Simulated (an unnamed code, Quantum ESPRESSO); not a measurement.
# ZnSe (Stilleite): third-order response

Which lines does ZnSe (Stilleite) show in Raman and infrared spectra?

Method: DFT LDA, scalar-relativistic, plane waves, PseudoDojo norm-conserving pseudopotentials, in Quantum ESPRESSO 8.0 development, patched.

The experiments to compare with:

For ZnSe, zincblende (pure ZnSe, earlier work), “Phonon-based partition of (ZnSe-like) semiconductor mixed crystals on approach to their pressure-induced structural transition” (2020, arxiv:2008.07187) quotes earlier work: Raman mode (TO) about 207 cm⁻¹ [Literature Raman frequency quoted as a normalising parameter in the cross-section model].

Most raw output is cut from this account.

### Step 1. The structure

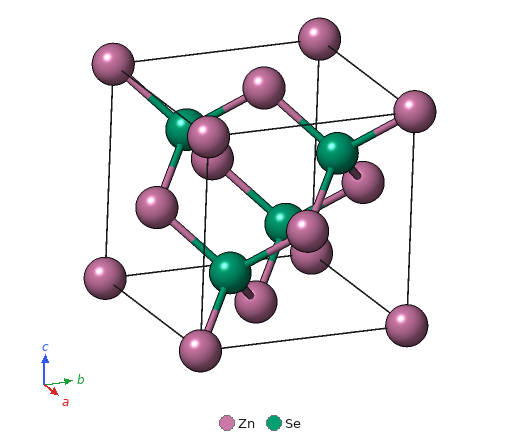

The starting structure, seen slightly off an axis (zinc pink, selenium teal). This picture shows the conventional cell, with its axes. Bonds to atoms that aren't drawn are left out. Some periodic images of atoms are drawn too.

Structure file:

```cif
data_structure
_symmetry_space_group_name_H-M 'P 1'
_symmetry_Int_Tables_number 1
_cell_length_a 4.0076
_cell_length_b 4.0076
_cell_length_c 4.0076
_cell_angle_alpha 60.000
_cell_angle_beta 60.000
_cell_angle_gamma 60.000
_cell_volume 45.51
loop_
_atom_site_label
_atom_site_type_symbol
_atom_site_fract_x
_atom_site_fract_y
_atom_site_fract_z
_atom_site_occupancy
Zn1 Zn 0.00000 0.00000 0.00000 1
Se2 Se 0.25000 0.25000 0.25000 1
```

### Step 2. A probe with smearing

Before anything dear is run, a loose run with smearing shows whether this is a metal and how far the cell is from rest.

probe.in reads:

```
&control
   calculation = 'scf'
   prefix = 'x'
   outdir = './tmp'
   pseudo_dir = './pseudo'
   tprnfor = .true.
   tstress = .true.
   verbosity = 'high'
/
&system
   ibrav = 0
   nat = 2
   ntyp = 2
   ecutwfc = 86.0
   occupations = 'smearing'
   smearing = 'gaussian'
   degauss = 0.01
/
&electrons
   conv_thr = 1.0d-07
   mixing_beta = 0.7
   electron_maxstep = 100
/
ATOMIC_SPECIES
 Zn     65.3800  Zn.upf
 Se     78.9710  Se.upf
CELL_PARAMETERS angstrom
    -2.833800000    0.000000000    2.833800000
     0.000000000    2.833800000    2.833800000
    -2.833800000    2.833800000    0.000000000
ATOMIC_POSITIONS crystal
 Zn     0.000000000   0.000000000   0.000000000
 Se     0.250000000   0.250000000   0.250000000
K_POINTS automatic
 6 6 6 0 0 0
```

Command:

```console
OMP_NUM_THREADS=1 mpirun -n 8 pw.x -nk 8 -in probe.in > probe.out
```

Read from the output:

```
volume per atom   : 22.76 Å³
pressure          : -3.441 GPa
gap on the k-mesh : 1.028 eV
```

A gap of 1.0 eV opens on this mesh, so the crystal is taken as an insulator; the start stands at -3.4 GPa.

### Step 3. Relaxing the cell and atoms

The harmonic expansion starts where the forces on the atoms vanish, and stress shifts the frequencies, so cell and atoms are relaxed with tight thresholds.

relax.in reads:

```
&control
   calculation = 'vc-relax'
   prefix = 'x'
   outdir = './tmp'
   pseudo_dir = './pseudo'
   tprnfor = .true.
   tstress = .true.
   forc_conv_thr = 2.0d-05
   etot_conv_thr = 1.0d-07
   nstep = 40
/
&system
   ibrav = 0
   nat = 2
   ntyp = 2
   ecutwfc = 86.0
   occupations = 'fixed'
   nbnd = 20
/
&electrons
   conv_thr = 1.0d-11
   mixing_beta = 0.7
   electron_maxstep = 100
/
&ions
/
&cell
   press_conv_thr = 0.2
/
ATOMIC_SPECIES
 Zn     65.3800  Zn.upf
 Se     78.9710  Se.upf
CELL_PARAMETERS angstrom
    -2.833800000    0.000000000    2.833800000
     0.000000000    2.833800000    2.833800000
    -2.833800000    2.833800000    0.000000000
ATOMIC_POSITIONS crystal
 Zn     0.000000000   0.000000000   0.000000000
 Se     0.250000000   0.250000000   0.250000000
K_POINTS automatic
 10 10 10 0 0 0
```

Command:

```console
OMP_NUM_THREADS=1 mpirun -n 8 pw.x -nk 8 -in relax.in > relax.out
```

The steps of the relaxation:

```tsv
step	energy less that of the first step (eV)	largest force (eV/Å)	pressure (GPa)	volume (Å³)
1	0.0000	0.0000	-3.44	45.51
2	-0.0145	0.0000	-2.42	44.72
3	-0.0261	0.0000	-0.70	43.55
4	-0.0271	0.0000	0.05	43.08
5	-0.0271	0.0000	0.00	43.11
6	-0.0271	0.0000	0.00	43.11
7	-0.0269	0.0000	0.00	43.11
```

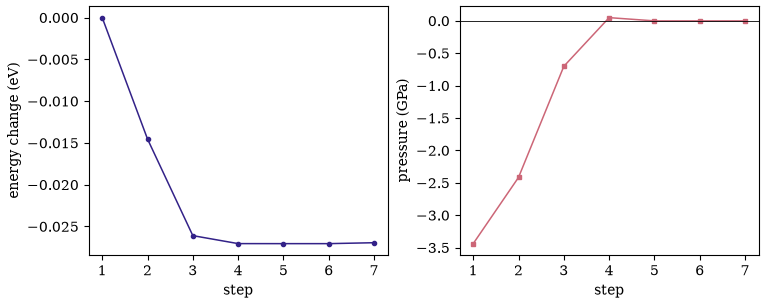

Energy and pressure along the relaxation.

```tsv
conventional cell, symmetrised	before	after	change
a (Å)	5.668	5.566	-1.8 %
b (Å)	5.668	5.566	-1.8 %
c (Å)	5.668	5.566	-1.8 %
volume (Å³/atom)	22.76	21.56	-5.3 %
```

The relaxed structure:

```
Zn Se
1.0
    -2.78310    0.00000    2.78310
     0.00000    2.78310    2.78310
    -2.78310    2.78310    0.00000
Zn Se
1 1
Direct
  0.00000 0.00000 0.00000
  0.25000 0.25000 0.25000
```

The last row of the table of steps is pw.x's closing run on a basis chosen anew for the final cell, so its energy can jump.

Numbers from this step:

```yaml
volume_per_atom: 21.56 Å³
pressure: -0.001 GPa
gap_on_the_k_mesh: 1.251 eV
```

The volume changes by -5.3 % from the cell with which this run began.

### Step 4. Self-consistent run for the response

The response is built on this ground state, so it is converged far tighter than an energy would need. With a gap, occupations are fixed, which also allows the response to an electric field.

scf.in reads:

```
&control
   calculation = 'scf'
   prefix = 'x'
   outdir = './tmp'
   pseudo_dir = './pseudo'
   tprnfor = .true.
   tstress = .true.
/
&system
   ibrav = 0
   nat = 2
   ntyp = 2
   ecutwfc = 86.0
   occupations = 'fixed'
   nbnd = 20
/
&electrons
   conv_thr = 1.0d-12
   mixing_beta = 0.7
   electron_maxstep = 100
/
ATOMIC_SPECIES
 Zn     65.3800  Zn.upf
 Se     78.9710  Se.upf
CELL_PARAMETERS angstrom
    -2.783104566    0.000000000    2.783104566
     0.000000000    2.783104566    2.783104566
    -2.783104566    2.783104566    0.000000000
ATOMIC_POSITIONS crystal
 Zn     0.000000000   0.000000000   0.000000000
 Se     0.250000000   0.250000000   0.250000000
K_POINTS automatic
 12 12 12 0 0 0
```

Command:

```console
OMP_NUM_THREADS=1 mpirun -n 8 pw.x -nk 8 -in scf.in > scf.out
```

Numbers from this step:

- pressure: 0 GPa

The cell stands at 0 GPa, close enough for phonons.

### Step 5. Zone-centre response

At q = 0 one unit cell holds all displacements; symmetry groups them into irreducible representations that are solved one by one. The response to a field gives ε∞ and the Born charges, which polar modes need. Third-order response adds the Raman tensors.

ph.in reads:

```
phonons
&inputph
   prefix = 'x'
   outdir = './tmp'
   fildyn = 'g.dyn'
   tr2_ph = 1.0d-18
   epsil = .true.
   lraman = .true.
   elop = .true.
/
0.000000000000 0.000000000000 0.000000000000
```

Command:

```console
OMP_NUM_THREADS=1 mpirun -n 8 ph.x -nk 8 -in ph.in > ph.out
```

Numbers from this step:

| Item | Value |
| --- | --- |
| miss of the charge sum rule | 0.004550 e |
| largest acoustic frequency at the zone centre before the sum rule | -1.11 cm⁻¹ |
| highest optical zone-centre mode (no LO-TO term) | 218.7 cm⁻¹ |
| lowest optical zone-centre mode | 218.7 cm⁻¹ |
| mean high-frequency dielectric constant | 7.638 |
| largest Born charge in size (third of the trace) | 1.973 e |

Born charge (rows field, columns displacement), before the sum rule (e), principal values of the symmetric part by kind of site:

```tsv
atom	atoms with these values	low	middle	high	mean
Zn1	1	1.97	1.97	1.97	1.97
Se2	1	-1.97	-1.97	-1.97	-1.97
```

In full for Se2:

```
-1.97  0.00  0.00
 0.00 -1.97  0.00
 0.00  0.00 -1.97
```

High-frequency dielectric tensor:

```
7.64 0.00 0.00
0.00 7.64 0.00
0.00 0.00 7.64
```

The acoustic modes at Γ come out as far as 1.1 cm⁻¹ from zero, where they should vanish, a small numerical error; the Born charges miss their sum rule by 0.0046 e, which is good.

### Step 6. Modes with the sum rule

A rigid shift of the crystal must cost nothing, but grids and finite bases break this; the acoustic sum rule is imposed before the matrix is diagonalised again. With Born charges the intensities follow, and the static dielectric tensor.

dynmat.in reads:

```
&input
   fildyn = 'g.dyn'
   asr = 'simple'
   fileig = 'dynmat.eig'
   lperm = .true.
/
```

Command:

```console
dynmat.x -in dynmat.in > dynmat.out
```

Read from the output:

* mean static dielectric constant: 10.23

Unit eigenvectors of the mass-weighted matrix after the sum rule; no LO-TO term. The modes at Γ (shares of kinetic energy by element, %):

```tsv
mode	frequency (cm⁻¹)	symmetry	Zn %	Se %
1	0.0	acoustic	45	55
2	0.0	acoustic	45	55
3	0.0	acoustic	45	55
4	218.7	T2	55	45
5	218.7	T2	55	45
6	218.7	T2	55	45
```

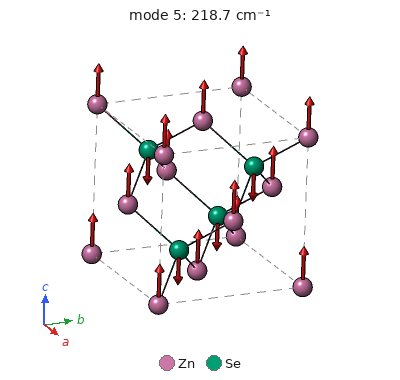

Displacement patterns of mode 5 at Γ; arrows are exaggerated. Bonds to atoms that aren't drawn are left out. Some periodic images of atoms are drawn too.

Degenerate modes summed, no LO-TO term. Lines of the infrared spectrum (strongest = 100):

```tsv
position (cm⁻¹)	lines merged	label	IR intensity, relative
219	3	T2	100
```

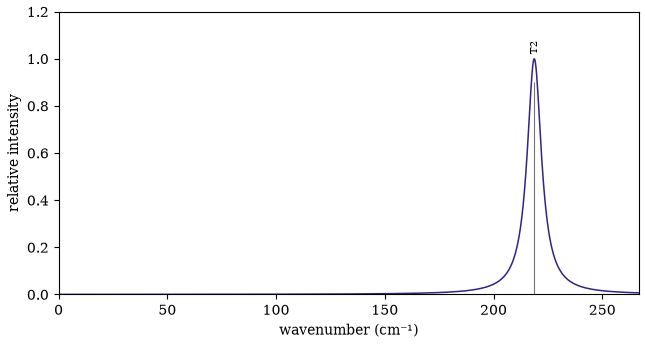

The infrared spectrum, broadened with Lorentzians of width 8 cm⁻¹; bars mark the lines.

Degenerate modes summed. Raman lines, with heights relative to the strongest:

```tsv
position (cm⁻¹)	lines merged	label	Raman activity, relative
219	3	T2	100
```

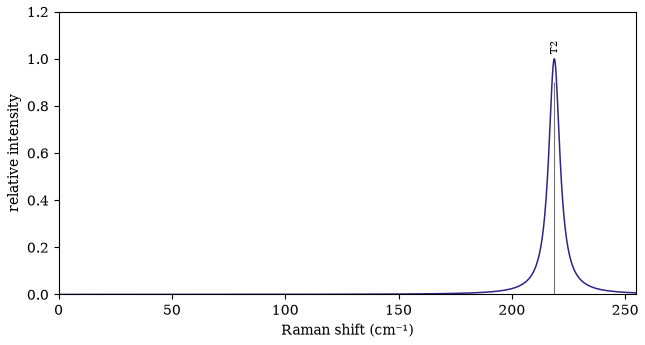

The Raman spectrum, broadened with Lorentzians of width 6 cm⁻¹; bars mark the lines.

Static dielectric tensor (ions relaxed, fixed cell):

```
10.23  0.00  0.00
 0.00 10.23  0.00
 0.00  0.00 10.23
```

The rule moves no optical mode by more than 0.1 cm⁻¹.

### Step 7. Sum rules set otherwise (asr no)

Without the rule the raw error of the acoustic modes shows.

dynmat.in reads:

```
&input
   fildyn = 'g.dyn'
   asr = 'no'
   fileig = 'dynmat.eig'
   lperm = .true.
/
```

Command:

```console
dynmat.x -in dynmat.in > dynmat.out
```

Zone-centre frequencies as printed; negative means imaginary. Modes:

```tsv
mode	frequency (cm⁻¹)
1	-1.11
2	-1.11
3	-1.11
4	218.7
5	218.7
6	218.7
```

Against the first rule no mode moves by more than 1.2 cm⁻¹.

### Step 8. Sum rules set otherwise (asr crystal)

The rule can be imposed in more than one way; the choices should agree where the raw error is small.

dynmat.in reads:

```
&input
   fildyn = 'g.dyn'
   asr = 'crystal'
   fileig = 'dynmat.eig'
   lperm = .true.
/
```

Command:

```console
dynmat.x -in dynmat.in > dynmat.out
```

Zone-centre frequencies as printed; negative means imaginary. Modes:

```tsv
mode	frequency (cm⁻¹)
1	0
2	0
3	0
4	218.7
5	218.7
6	218.7
```

Against the first rule no mode moves by more than 0.1 cm⁻¹.

### Step 9. The LO-TO splitting (1 0 0)

A longitudinal polar mode sets up a macroscopic field that stiffens it; the term hangs on the direction from which q goes to zero.

dynmat.in reads:

```
&input
   fildyn = 'g.dyn'
   asr = 'simple'
   fileig = 'dynmat.eig'
   q(1) = 1.0
   q(2) = 0.0
   q(3) = 0.0
/
```

Command:

```console
dynmat.x -in dynmat.in > dynmat.out
```

Read from the output:

- highest mode moved by the LO-TO term: 253.1 cm⁻¹

Zone-centre frequencies as printed; negative means imaginary. Modes:

```tsv
mode	frequency (cm⁻¹)
1	0
2	0
3	0
4	218.7
5	218.7
6	253.1
```

The field moves one mode, from 219 to 253 cm⁻¹; the others stay.

### Step 10. Cross-check with the unnamed code

A second program on the same cell, potentials, cutoff and meshes tests the implementation of the phonon response, not its convergence. Its field response is summed in its own way. Its k mesh is centred on Γ.

This step: DFT LDA, scalar-relativistic, plane waves, PseudoDojo norm-conserving pseudopotentials (unnamed code).

input.yaml reads:

```yaml
crystal:
  lattice:
    - [-2.783104566, 0.0, 2.783104566]
    - [0.0, 2.783104566, 2.783104566]
    - [-2.783104566, 2.783104566, 0.0]
  atoms:
    - { symbol: Zn, position: [0.0, 0.0, 0.0] }
    - { symbol: Se, position: [0.25, 0.25, 0.25] }
kpoints:
  mp_grid: { grid: [12, 12, 12] }
hamiltonian:
  xc: lda
  pseudopotentials: { kind: nc, accuracy: standard }
scf:
  occupations: { method: fixed }
output:
  eigenvalues: true
basis:
  ecutwfc: 1170.09
phonons:
  method: dfpt
  dielectric: true
  rigid_motions: translations
  raman: true
```

Command:

```console
dft run input.yaml --threads 8 --pin off --max-ram 16384MiB --backend cpu --events-out ev --progress --plain --runs-dir out
```

The job ended after 5.7 min (8 threads; peak memory 3.9 GiB; 40 min of CPU time).

This step gave:

| Item | Value |
| --- | --- |
| sum-rule residual before enforcement | 3.98e-4 eV/Å² |
| miss of the charge sum rule | 6.80e-5 e |
| estimated error of the dielectric tensor | 0.02027 |
| estimated error of the Born charges | 0.02081 e |
| mean high-frequency dielectric constant | 7.522 |
| largest Born charge in size (third of the trace) | 1.967 e |
| mean static dielectric constant | 10.10 |
| highest mode moved by the LO-TO term | 253.5 cm⁻¹ |

Transverse modes. Lines of the infrared spectrum (strongest = 100):

```tsv
position (cm⁻¹)	label	IR intensity ((D/Å)²/amu), degenerate modes summed, relative
219	T2	100
```

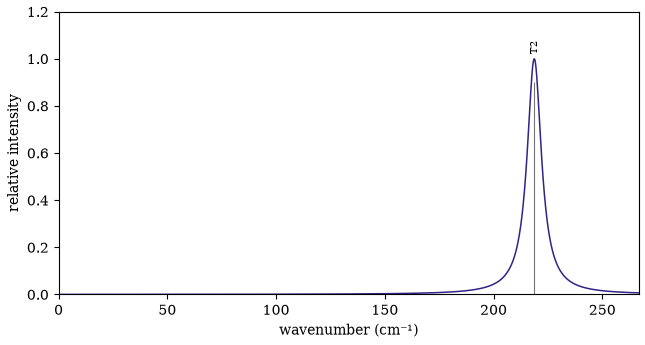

The infrared spectrum, broadened with Lorentzians of width 8 cm⁻¹; bars mark the lines.

Activity x (w_L - w)^4 (n + 1)/w, 532 nm, 300 K. Raman lines, with heights relative to the strongest:

```tsv
position (cm⁻¹)	label	Stokes intensity, strongest 100
219	T2	100
```

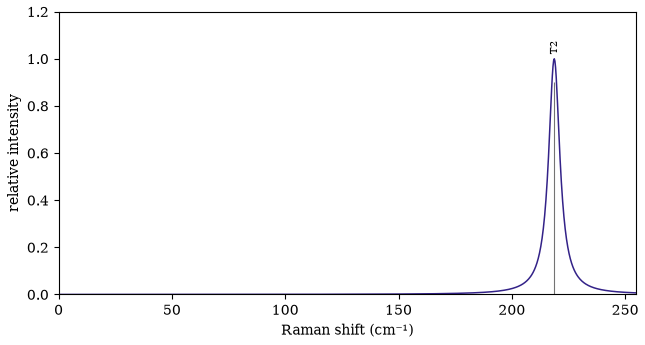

The Raman spectrum, broadened with Lorentzians of width 6 cm⁻¹; bars mark the lines.

The log warns that the force constants on this k mesh are to be taken as unconverged.

### Step 11. Side by side: QE PseudoDojo and the unnamed code, PseudoDojo

Numbers from this step:

| Property | Result |
| --- | --- |
| root-mean-square difference | 0.01 cm⁻¹ |
| largest difference | 0.01 cm⁻¹ |

Frequencies side by side, by row:

```tsv
q (reciprocal lattice)	mode	QE PseudoDojo (cm⁻¹)	unnamed code, PseudoDojo (cm⁻¹)
0 0 0	1	0	0
0 0 0	2	0	0
0 0 0	3	0	0
0 0 0	4	218.7	218.7
0 0 0	5	218.7	218.7
0 0 0	6	218.7	218.7
```

The two runs side by side. Further quantities:

```tsv
quantity	QE PseudoDojo	unnamed code, PseudoDojo
mean ε∞	7.638	7.522
largest Born charge in size (e; the first before, the second after the charge sum rule)	1.973	1.967
summed IR intensity ((D/Å)²/amu)	7.515	7.488
summed Raman activity (Å⁴/amu)	2.2	1.59
```

At the zone centre the largest difference (acoustic modes at Γ apart) is 0.005 % of the highest mode; the summed Raman activity differs by 38 %.

### Step 12. Outcome

```
space group after relaxation                                           : F-43m
volume per atom                                                        : 21.6 Å³
gap on the k-mesh                                                      : 1.25 eV
highest optical zone-centre mode (no LO-TO term)                       : 218.7 cm⁻¹
highest mode moved by the LO-TO term                                   : 253.1 cm⁻¹
mean high-frequency dielectric constant                                : 7.64
largest Born charge in size (third of the trace)                       : 1.97 e
mean static dielectric constant                                        : 10.2
imaginary optical modes at the zone centre (no q mesh in this session) : none
largest difference from the unnamed code, PseudoDojo                             : 0.01 cm⁻¹
```

In words: The largest Raman activity of ZnSe (Stilleite) lies at 219 cm⁻¹ and the strongest infrared line at 219 cm⁻¹ (transverse modes). At the LDA level the optical modes of ZnSe (Stilleite) at the zone centre (no LO-TO term) lie at 219 cm⁻¹. Along the directions run, the highest mode that the macroscopic field moves lies at 253 cm⁻¹. Lattice motion raises the mean dielectric constant from 7.638 to 10.23. The Raman intensities rest on static tensors of the transverse modes; green light lies near or above this gap, where resonance changes them. The Born charge of Zn is 1.968 e against a formal charge of +2, close to the ionic value. The Lyddane-Sachs-Teller relation holds: (ωLO/ωTO)² is 1.34 and ε₀/ε∞ is 1.34. QE PseudoDojo and the unnamed code, PseudoDojo agree to 0.01 cm⁻¹ (0.005 % of the highest mode compared) on all solved modes but the acoustic ones at Γ, without the LO-TO term. These are harmonic frequencies at zero temperature: anharmonic shifts and linewidths and thermal expansion are left out. The unnamed code's log warns that force constants on this k mesh are to be taken as unconverged, an error that the frequencies of both programs share. The build is a development version in which the Raman tensors of release 7.5 are mended; dynmat.x leaves out the electro-optic term of LO lines.

Computed beside measured:

```
             quantity  measured  LDA PseudoDojo norm-conserving, Quantum ESPRESSO
Raman mode, TO (cm⁻¹)       207                                      219 (+5.7 %)
```

Measured values from arxiv:2008.07187 (2020).

**Verdict.** The Raman mode is off by +5.7 %: fair agreement. The grades are ours: good and fair within 3 and 7 % for the Raman mode. Zero-point motion and thermal expansion are not in the computed Raman mode. Limits of convergence are named above.

[Host names and launcher messages were left out of these logs when they were recorded.]

[Logs are printed without paths, hosts, clocks, repeated set-up lines and the standing remarks that a program may print on its own settings, such as how far it seeks lower states.]

[Hosts, paths, dates, database ids (printed as entryN), source tags and the programs' standing remarks are cut or masked in the printed files.]
